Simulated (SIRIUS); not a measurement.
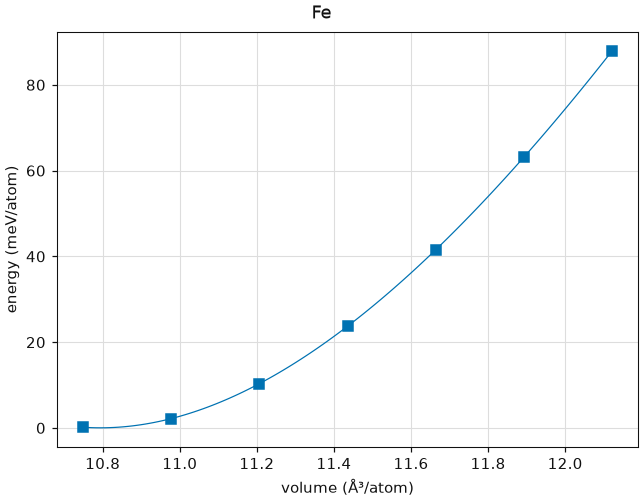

The picture above shows the energy against volume for Fe, space group Fmmm (No. 69).

Cell as given: a = 2.763 Å, b = 2.471 Å, c = 2.453 Å, α = 68.26°, β = 56.19°, γ = 55.55°; 1 atom.

How it was computed, with SIRIUS 7.12.0: all-electron LAPW DFT, collinear spins; energies at scaled volumes of the given cell, shape and fractions fixed, counted from the fit's minimum, third-order Birch-Murnaghan fit. Level: PBEsol, collinear spin.

k mesh 13×13×13; occupations Fermi–Dirac; smearing width 0.05 eV; potentials all electron FP LAPW; program settings basis apw+lo standard, gk cutoff 3.95 1/bohr, pw cutoff 21 1/bohr.

Q: How stiff is the solid, and where is its volume at rest?

A: A third-order Birch–Murnaghan fit gives V0 = 10.79 Å³/atom, B0 = 230 GPa and B′ = 6.4.

Limits of the calculation: shape and atomic fractions are frozen while scaling, which makes layered, chain and framework solids too stiff.

The computed values:

```
volume (Å³/atom)  energy (meV/atom)
           10.75               0.14
           10.98               2.15
           11.21              10.31
           11.44              23.77
           11.66              41.55
           11.89              63.10
           12.12              87.92
```

Timing: the PBEsol equation of state behind this needed 8.4 min (wall time) on one thread of Arm Neoverse V1. The host was shared with other jobs.
